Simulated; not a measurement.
# NbSiAs: from the listed structure to its properties, part 3 of 3

This session takes NbSiAs and sets out to relax cell and atoms, see whether it has a gap, which orbitals make up the states near it and how charge is shared and compare with the cell as listed.

DFT r2SCAN, scalar-relativistic, plane waves, PAW. The steps go on from the part before.

## 4. Static run: bands, density of states and charges

Contents of input.yaml:

```yaml
crystal:
  lattice:
    - [3.5042112367, 0.0, 0.0]
    - [0.0, 3.5042112367, 0.0]
    - [0.0, 0.0, 7.9167307675]
  atoms:
    - { symbol: Nb, position: [0.5, 0.0, 0.2543494417] }
    - { symbol: Nb, position: [0.0, 0.5, 0.7456505583] }
    - { symbol: Si, position: [0.0, 0.0, 0.0] }
    - { symbol: Si, position: [0.5, 0.5, 0.0] }
    - { symbol: As, position: [0.5, 0.0, 0.6130969086] }
    - { symbol: As, position: [0.0, 0.5, 0.3869030914] }
basis:
  ecutwfc: 500
kpoints:
  mp_grid: { grid: [10, 10, 6] }
  band_path:
    path:
      - [[0.0, 0.0, 0.0], [0.0, 0.5, 0.0], [0.5, 0.5, 0.0], [0.0, 0.0, 0.0], [0.0, 0.0, 0.5], [0.0, 0.5, 0.5], [0.5, 0.5, 0.5], [0.0, 0.0, 0.5]]
      - [[0.0, 0.5, 0.0], [0.0, 0.5, 0.5]]
      - [[0.5, 0.5, 0.0], [0.5, 0.5, 0.5]]
    npoints: 14
hamiltonian:
  xc: r2scan
scf:
  occupations: { method: gaussian, width: 0.1 }
  n_extra_bands: 15
output:
  forces: true
  stress: true
  eigenvalues: true
  populations: true
  dos: { projected: true, de: 0.02, nscf_kmesh: { grid: [15, 15, 9] } }
  bader: true
```

Started as:

```sh
$ dft run input.yaml --threads 1 --pin off --max-ram 2560MiB --backend cpu --events-out ev --progress --plain --runs-dir out
```

The program printed:

```text
Warning: RAYON_NUM_THREADS=1 ignored (pool sized by the plan → 1); use --threads N
scf.n_extra_bands = 15 over 32 filled bands (N_el = 64.0): the run solves 47 bands
Engine: dft, aarch64-unknown-linux-gnu
Pseudopotentials: kind: paw
Pseudopotential: Nb, paw, valence charge 13, recommended cutoff 500 eV (meta_gga), Nb.paw
Pseudopotential: Si, paw, valence charge 4, recommended cutoff 500 eV (meta_gga), Si.paw
Pseudopotential: As, paw, valence charge 15, recommended cutoff 500 eV (meta_gga), As.paw
Functional definition: r2SCAN
  parameter k0 = 0.174
  parameter k1 = 0.065
  parameter a1 = 4.9479
  exchange = r2scan_x(k0 = k0, k1 = k1, a1 = a1)
  correlation = r2scan_c
Crystal: 6 atoms, lattice volume = 97.213 Å³
Basis set: ecut = 500 eV, 2445 PW (Γ), exchange–correlation on 108×108×240 points (64 copies of the dense FFT grid, shifted against one another)
Bands: 47, of which v1, the nominal top of the filled ones, is band 32 counted from 1 (31 counted from 0)
Symmetry: 16 space group operations
Space group: P4/nmm (ITA 129), of the structure as read, at distance tolerance 4.6e-5 Å
k-points: 84 of 600
Non-local potential: Nb, projectors of the file, l = 0: 3, l = 1: 2, l = 2: 2, l = 3: 1
Non-local potential: Si, projectors of the file, l = 0: 2, l = 1: 2, l = 2: 2
Non-local potential: As, projectors of the file, l = 0: 2, l = 1: 2, l = 2: 3, l = 3: 1
PAW form: soft (Blöchl's): semilocal exchange-correlation on the pseudo side does not see the compensation charge
PAW frozen core: Nb, regenerated for the run's functional (the file was generated under x = pbe(κ = 0.804, μ = 0.2195149727645171), c = pbe(β = 0.06672455060314922))
PAW frozen core: Si, regenerated for the run's functional (the file was generated under x = pbe(κ = 0.804, μ = 0.2195149727645171), c = pbe(β = 0.06672455060314922))
PAW frozen core: As, regenerated for the run's functional (the file was generated under x = pbe(κ = 0.804, μ = 0.2195149727645171), c = pbe(β = 0.06672455060314922))
PAW one-centre angular grid: Nb, 590 points (default); XC on 160 Gauss nodes
PAW one-centre angular grid: Si, 302 points (default); XC on 160 Gauss nodes
PAW one-centre angular grid: As, 590 points (default); XC on 160 Gauss nodes
Initial density: superposition of atomic densities (neutral atoms: chi_scale 0, normalization atom), corrected by the library's trained network
Initial wavefunctions: pseudopotential atomic-orbital guess
Functional: x = r2scan, c = r2scan; τ floored in thin density (d = 2e-4 eV/Å³)
SCF iter   1: F=—  HF=-20138.341334 eV  |F-HF|=—  |Δ(HF+E_count)|=         —  Δρ=8.74e-3  dr2=1.17e-1  dr2_τ=4.95e-2  ethr=1.77e-3  ⟨swp⟩=5.6  Hψ=15971  notcnv=0  defer=161
preconditioner: auto → Kerker (q_TF=auto, 2.545 Å⁻¹)  [metal: Δε(μ)=0.009 eV  Ē_g=9.923 eV  σ=0.100 eV  W_gap=0.05  n_scr=30 (ndim 8)  ℏωp=19.9 eV  f_vac=0.000  D(μ)=1.33/eV (n_scr^D=2)]
SCF iter   2: F=—  HF=-20138.419724 eV  |F-HF|=—  |Δ(HF+E_count)|=   7.84e-2  Δρ=4.56e-3  dr2=1.87e-2  dr2_τ=2.00e-3  ethr=1.83e-4  ⟨swp⟩=2.0  Hψ=6372  notcnv=0  defer=700
SCF iter   3: F=—  HF=-20138.423546 eV  |F-HF|=—  |Δ(HF+E_count)|=   3.82e-3  Δρ=2.14e-3  dr2=4.83e-3  dr2_τ=8.34e-5  ethr=2.92e-5  ⟨swp⟩=2.5  Hψ=4605  notcnv=0  defer=700
SCF iter   4: F=—  HF=-20138.424395 eV  |F-HF|=—  |Δ(HF+E_count)|=   8.49e-4  Δρ=3.71e-4  dr2=1.63e-4  dr2_τ=2.41e-5  ethr=7.54e-6  ⟨swp⟩=2.1  Hψ=4090  notcnv=0  defer=700
SCF iter   5: F=—  HF=-20138.424425 eV  |F-HF|=—  |Δ(HF+E_count)|=   3.05e-5  Δρ=1.56e-4  dr2=2.11e-5  dr2_τ=5.45e-7  ethr=2.55e-7  ⟨swp⟩=2.0  Hψ=5768  notcnv=0  defer=700
SCF iter   6: F=—  HF=-20138.424438 eV  |F-HF|=—  |Δ(HF+E_count)|=   1.33e-5  Δρ=3.66e-5  dr2=1.66e-6  dr2_τ=2.35e-8  ethr=3.29e-8  ⟨swp⟩=2.0  Hψ=4380  notcnv=0  defer=700
SCF iter   7: F=—  HF=-20138.424439 eV  |F-HF|=—  |Δ(HF+E_count)|=   4.61e-7  Δρ=9.65e-6  dr2=2.19e-7  dr2_τ=2.87e-9  ethr=2.59e-9  ⟨swp⟩=2.0  Hψ=4375  notcnv=0  defer=700
SCF iter   8: F=-20138.424439 eV  HF=-20138.424439 eV  |F-HF|=1.12e-9  |Δ(HF+E_count)|=   4.01e-8  Δρ=2.14e-6  dr2=7.08e-9  dr2_τ=8.82e-11  ethr=1.56e-10  ⟨swp⟩=10.5  Hψ=17531  notcnv=0
SCF 1 converged in 8 iterations: F = -20138.424439 eV  dr2 = 7.08e-9
NSCF: frozen V_eff on 129 k-points
NSCF: frozen V_eff on 180 k-points
SCF converged after 8 iterations
Free energy (F): -20138.424439 eV
Harris-Foulkes:  -20138.424439 eV  (|F-HF|=1.12e-9)
Internal energy: -20138.418045 eV  (E = F + TS)
E sigma→0 (E₀):  -20138.421242 eV
Entropy (-TS):   -0.006394 eV (-1.066 meV/atom)
Fermi energy:    14.983481 eV
--- Per-component energies (eV) ---
  E_band       = -538.808856
  E_kinetic    = 1082.098472
  E_local      = -5716.128753  (includes V_loc(G=0)·N_el)
  E_nonlocal   = -1052.301513
  E_hartree    = 2817.860844
  E_xc         = -595.809140
  E_vxc        = -748.594599  (∫ρ·V_xc dr)
  E_paw        = -10915.463193  (= ΣΔE_a)
  E_vpaw       = 217.969621  (= ΣTr[D̂ρ^β])
  E_aug_tail   = 0.000004  (compensation charges beyond the density's cutoff)
  E_vtau       = 42.428050  (kinetic-family band-sum trace: ∫τ·v_τ [+ j·A + Jᵃ·Aᵃ] dr)
  E_ewald      = -5755.222221
  E_core_change = -3.452543  (= ΣΔE_core)
  E_smearing   = -0.006394  (= −TS)
  E_closure    = 0.000000  (closes the sum)
  Σ components = -20138.424439   (vs F -20138.424439, Δ=0.00e0)
--- Forces (eV/Å), atoms counted from 1 ---
  atom   1  Nb     0.00000000     0.00000000    -0.00072597
  atom   2  Nb     0.00000000     0.00000000     0.00072597
  atom   3  Si     0.00000000     0.00000000     0.00000000
  atom   4  Si     0.00000000     0.00000000     0.00000000
  atom   5  As     0.00000000     0.00000000     0.00033185
  atom   6  As     0.00000000     0.00000000    -0.00033185
  max |Σ_I F_I| component: 0.00e0 eV/Å
--- Stress (GPa, compression-positive) ---
       -0.002494       0.000000       0.000000
        0.000000      -0.002494       0.000000
        0.000000       0.000000       0.006696
  P = ⅓ Tr σ = 0.0006 GPa (0.006 kbar)
--- Band table (eV; the first three rows and the last of 84) ---
  k-point 0: bands = ["-42.0048", "-42.0039", "-21.5641", "-21.5629", "-21.5592", "-21.5592", "-21.5530", "-21.5466", "-21.5455", "-21.5425", "-21.5425", "-21.5418", "-17.4396", "-17.3957", "-17.3507", "-17.3507", "-17.3457", "-17.3457", "0.6133", "2.5129", "3.5605", "9.6967", "10.2883", "11.2487", "11.2809", "11.2809", "12.2098", "12.7995", "12.7995", "14.1004", "14.3299", "14.3299", "15.7939", "15.8134", "15.9911", "16.6009", "16.9914", "16.9914", "19.1759", "19.3064", "19.5400", "19.5400", "21.2135", "21.2176", "22.5475", "23.1839", "23.5455"]
  k-point 1: bands = ["-42.0047", "-42.0039", "-21.5641", "-21.5629", "-21.5592", "-21.5592", "-21.5530", "-21.5466", "-21.5455", "-21.5425", "-21.5425", "-21.5418", "-17.4368", "-17.3985", "-17.3505", "-17.3505", "-17.3460", "-17.3460", "0.6706", "2.2810", "3.7802", "9.2117", "10.8668", "11.2684", "11.3227", "11.3227", "12.1720", "12.6374", "12.6374", "14.2334", "14.5541", "14.5541", "15.4954", "15.8053", "15.9784", "16.6946", "16.8744", "16.8744", "18.3084", "19.5108", "19.5108", "19.9235", "20.7765", "21.6808", "23.0049", "23.0968", "23.5584"]
  k-point 2: bands = ["-42.0045", "-42.0041", "-21.5641", "-21.5629", "-21.5592", "-21.5592", "-21.5530", "-21.5466", "-21.5455", "-21.5425", "-21.5425", "-21.5418", "-17.4292", "-17.4062", "-17.3498", "-17.3498", "-17.3466", "-17.3466", "0.8181", "1.8996", "4.1115", "8.7098", "11.3125", "11.4284", "11.4284", "11.6330", "12.0929", "12.3502", "12.3502", "14.3385", "15.0061", "15.0061", "15.1112", "15.8354", "15.9459", "16.5749", "16.5749", "16.9026", "17.3296", "19.4604", "19.4604", "20.1731", "20.3153", "22.6765", "22.9700", "23.5845", "23.6347"]
  k-point 83: bands = ["-41.9836", "-41.9836", "-21.5651", "-21.5651", "-21.5643", "-21.5643", "-21.5462", "-21.5462", "-21.5439", "-21.5439", "-21.5356", "-21.5356", "-17.4939", "-17.4939", "-17.4919", "-17.4919", "-17.3676", "-17.3676", "3.7571", "3.7571", "6.9727", "6.9727", "8.0445", "8.0445", "8.9553", "8.9553", "12.1231", "12.1231", "12.2723", "12.2723", "12.2964", "12.2964", "16.1447", "16.1447", "17.4330", "17.4330", "18.6591", "18.6591", "18.9735", "18.9735", "20.3804", "20.3804", "20.8270", "20.8270", "24.5405", "24.5405", "24.7505"]
--- Löwdin populations: 6 sites ---
  site symbol       q [e]
     0     Nb     12.8798
     1     Nb     12.8798
     2     Si      3.9227
     3     Si      3.9227
     4     As     15.0432
     5     As     15.0432
  spilling = 0.004822 (of n_electrons = 64.000000)
--- Bader charges: 6 sites ---
  site symbol  charge [e]  shift [e]
     0     Nb      1.1626     0.0011
     1     Nb      1.1626     0.0011
     2     Si     -0.3960     0.0008
     3     Si     -0.3960     0.0008
     4     As     -0.7666     0.0003
     5     As     -0.7666     0.0003
  estimated error of the sums over rays = 9.4e-4 e
```

It took 3 min on 1 thread of Arm Neoverse V1, shared host; peak memory 0.95 GiB.

By site:

| atom | Löwdin electrons | Bader charge (e) | Bader volume (Å³) |
| --- | --- | --- | --- |
| Nb1 | 12.88 | +1.16 | 13.6 |
| Nb2 | 12.88 | +1.16 | 13.6 |
| Si3 | 3.92 | -0.40 | 15.3 |
| Si4 | 3.92 | -0.40 | 15.3 |
| As5 | 15.04 | -0.77 | 19.7 |
| As6 | 15.04 | -0.77 | 19.7 |

The Löwdin counts miss 0.31 of the 64 electrons, which the atomic orbitals do not span, so they are no charges.

From bands.tsv, the levels nearest the Fermi level at the path's corners, in eV from the Fermi level:

```tsv
point	band 29	band 30	band 31	band 32	band 33	band 34	band 35	band 36
Γ	-2.18	-0.88	-0.65	-0.65	0.81	0.83	1.01	1.62
X	-2.19	-2.19	-1.40	-1.40	1.38	1.38	2.55	2.55
M	-3.09	-3.09	-2.38	-2.38	2.45	2.45	2.84	2.84
Γ	-2.18	-0.88	-0.65	-0.65	0.81	0.83	1.01	1.62
Z	-2.78	-0.90	0.30	0.30	0.31	0.88	0.94	1.37
R	-2.06	-2.06	-1.00	-1.00	1.72	1.72	1.83	1.83
A	-2.71	-2.71	-2.69	-2.69	1.16	1.16	2.45	2.45
Z	-2.78	-0.90	0.30	0.30	0.31	0.88	0.94	1.37
X	-2.19	-2.19	-1.40	-1.40	1.38	1.38	2.55	2.55
R	-2.06	-2.06	-1.00	-1.00	1.72	1.72	1.83	1.83
M	-3.09	-3.09	-2.38	-2.38	2.45	2.45	2.84	2.84
A	-2.71	-2.71	-2.69	-2.69	1.16	1.16	2.45	2.45
```

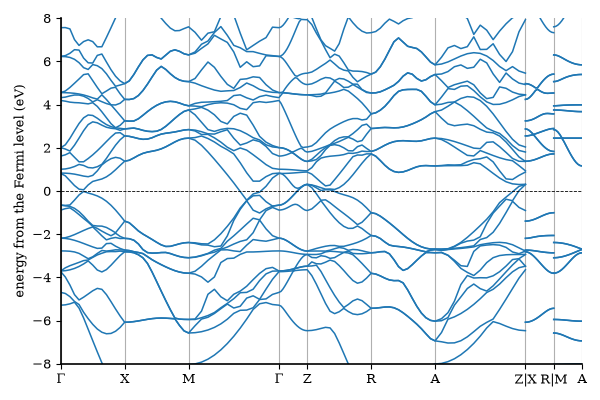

Bands along the path. Deeper bands lie below the window drawn.

Counts of states by energy window (eV from the Fermi level), total and by projection:

| from | to | total | Nb 4d | Si 3s | Si 3p | As 4p |
| --- | --- | --- | --- | --- | --- | --- |
| -8 | -7 | 0.50 | 0.10 | 0.21 | 0.16 | 0.01 |
| -7 | -6 | 1.22 | 0.25 | 0.13 | 0.41 | 0.32 |
| -6 | -5 | 2.88 | 0.63 | 0.15 | 0.54 | 1.30 |
| -5 | -4 | 2.36 | 0.61 | 0.11 | 0.61 | 0.82 |
| -4 | -3 | 3.72 | 1.30 | 0.08 | 0.97 | 1.12 |
| -3 | -2 | 6.54 | 2.94 | 0.06 | 1.29 | 2.05 |
| -2 | -1 | 2.37 | 1.30 | 0.03 | 0.37 | 0.59 |
| -1 | 0 | 1.48 | 0.98 | 0.01 | 0.12 | 0.25 |
| 0 | 1 | 1.52 | 0.80 | 0.03 | 0.19 | 0.34 |
| 1 | 2 | 3.93 | 2.39 | 0.08 | 0.42 | 0.60 |
| 2 | 3 | 4.91 | 2.88 | 0.34 | 0.58 | 0.58 |
| 3 | 4 | 3.01 | 1.32 | 0.34 | 0.33 | 0.58 |
| 4 | 5 | 4.64 | 1.69 | 0.20 | 0.60 | 1.29 |
| 5 | 6 | 3.28 | 0.77 | 0.13 | 0.67 | 0.66 |

A further 43 or so states lie below the table's range.

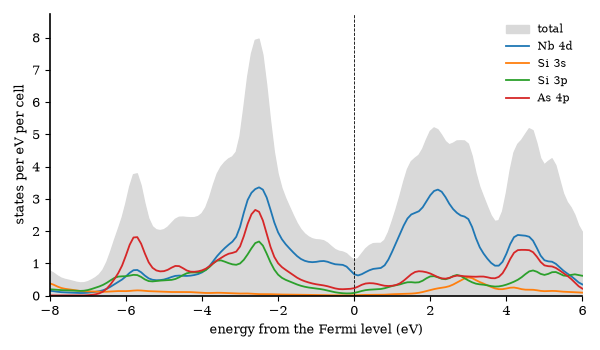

Total and projected density of states, smoothed over about 0.40 eV.

## 5. The cell as listed, for comparison

Contents of input.yaml:

```yaml
crystal:
  lattice:
    - [3.4908, 0.0, 0.0]
    - [0.0, 3.4908, 0.0]
    - [0.0, 0.0, 7.8992]
  atoms:
    - { symbol: Nb, position: [0.5, 0.0, 0.2558] }
    - { symbol: Nb, position: [0.0, 0.5, 0.7442] }
    - { symbol: Si, position: [0.0, 0.0, 0.0] }
    - { symbol: Si, position: [0.5, 0.5, 0.0] }
    - { symbol: As, position: [0.5, 0.0, 0.6117] }
    - { symbol: As, position: [0.0, 0.5, 0.3883] }
basis:
  ecutwfc: 500
kpoints:
  mp_grid: { grid: [10, 10, 6] }
hamiltonian:
  xc: r2scan
scf:
  occupations: { method: gaussian, width: 0.1 }
output:
  forces: true
  stress: true
  eigenvalues: true
  populations: true
```

Started as:

```sh
$ dft run input.yaml --threads 1 --pin off --max-ram 2560MiB --backend cpu --events-out ev --progress --plain --runs-dir out
```

The program printed (excerpt; [...] marks lines left out):

```text
Warning: RAYON_NUM_THREADS=1 ignored (pool sized by the plan → 1); use --threads N
[...]
[... 5 set-up lines as earlier in the session ...]
[...]
Crystal: 6 atoms, lattice volume = 96.257 Å³
[...]
--- Stress (GPa, compression-positive) ---
        1.725874      -0.000000       0.000000
       -0.000000       1.725874       0.000000
        0.000000       0.000000       0.990671
  P = ⅓ Tr σ = 1.4808 GPa (14.808 kbar)
--- Band table (eV; the first three rows and the last of 84) ---
[...]
--- Löwdin populations: 6 sites ---
  site symbol       q [e]
     0     Nb     12.8888
     1     Nb     12.8888
     2     Si      3.9234
     3     Si      3.9234
     4     As     15.0333
     5     As     15.0333
  spilling = 0.004832 (of n_electrons = 64.000000)
```

Wall time 53 s (1 thread of Arm Neoverse V1, shared host); peak memory 0.7 GiB.

Site by site:

| atom | Löwdin electrons |
| --- | --- |
| Nb1 | 12.89 |
| Nb2 | 12.89 |
| Si3 | 3.92 |
| Si4 | 3.92 |
| As5 | 15.03 |
| As6 | 15.03 |

The Löwdin counts miss 0.31 of the 64 electrons, which the atomic orbitals do not span, so they are no charges.

## 6. Atoms relaxed in the listed cell

input.yaml, as its differences from that of step 5:

```diff
@@ -24,2 +24,5 @@
   eigenvalues: true
-  populations: true
+relax:
+  adjacent_minimum: "off"
+  f_tol: 0.01
+  max_steps: 40
```

Started as:

```sh
$ dft run input.yaml --threads 1 --pin off --max-ram 2560MiB --backend cpu --events-out ev --progress --plain --runs-dir out
```

The program printed (excerpt; [...] marks lines left out):

```text
Warning: output.stress: scf.convergence.dr2_threshold = 1e-7 eV (the SCF's general default) is looser than the 6e-10 eV advised for a printed stress (1e-10 eV for each atom of the cell: 6). What an SCF threshold leaves in a stress goes as its square root, and in the free energy as the [...]
Warning: RAYON_NUM_THREADS=1 ignored (pool sized by the plan → 1); use --threads N
[...]
[... 3 set-up lines as earlier in the session ...]
[...]
--- Band table (eV; the first three rows and the last of 84) ---
[...]
--- Relaxed structure (3 steps of the walk, 2 accepted, 0 SCFs on fresh bases) ---
  F+E_penalty+E_count = -20138.41958385 eV   max|allowed force component| = 3.068e-3 eV/Å
  atoms:
    - { symbol: Nb, position: [0.5, 4.597632692571034e-36, 0.25444502796588625] }
    - { symbol: Nb, position: [1.5315863907127255e-34, 0.5, 0.7455549720341138] }
    - { symbol: Si, position: [4.0918930963882206e-34, -2.2988163462855168e-36, 0.0] }
    - { symbol: Si, position: [0.5, 0.5, 0.0] }
    - { symbol: As, position: [0.5, -2.2988163462855168e-36, 0.6126936194643623] }
    - { symbol: As, position: [-5.588997241906663e-34, 0.5, 0.3873063805356378] }
```

Wall time 2.6 min (1 thread of Arm Neoverse V1, shared host); peak memory 0.73 GiB.

Relaxation path:

```csv
step,energy from step 1 (eV/cell),largest force component (eV/Å)
1,0.0000,0.2168
2,0.0009,0.2722
3,-0.0026,0.0031
```

Step 1 is the start. Step 2 was tried and not accepted.

## 7. What came out

What follows sums up all 3 parts. Changes of volume or cell count from the first structure of part 1.

| quantity | value |
| --- | --- |
| relaxed cell | a = 3.504 Å, b = 3.504 Å, c = 7.917 Å, α = 90.00°, β = 90.00°, γ = 90.00° |
| space group (0.01 Å) | P4/nmm (No. 129) |
| volume | 16.20 Å³/atom |
| formation energy (elements from runs with the same settings, not shown) | -0.64 eV/atom |
| gap | none (metal) |
| states at the Fermi level | 0.67 per eV per cell |
| Bader charges | Nb +1.16, Si -0.40, As -0.77 e |
| listed cell | 1.2 meV/atom above the relaxed cell, 1.5 GPa, gap none (metal) |
| listed cell, atoms relaxed | 0.8 meV/atom above the relaxed cell, 1.6 GPa, gap none (metal) |

Relaxation raised the volume by 1.0 %. There is no gap at this level. Of the projected weight within 0.25 eV of the Fermi level, the largest part is Nb 4d (63 %) and As 4p (22 %). Bader charges go up to 1.2 e. Held at the listed cell, the crystal is under 1.6 GPa and lies 0.8 meV/atom higher.
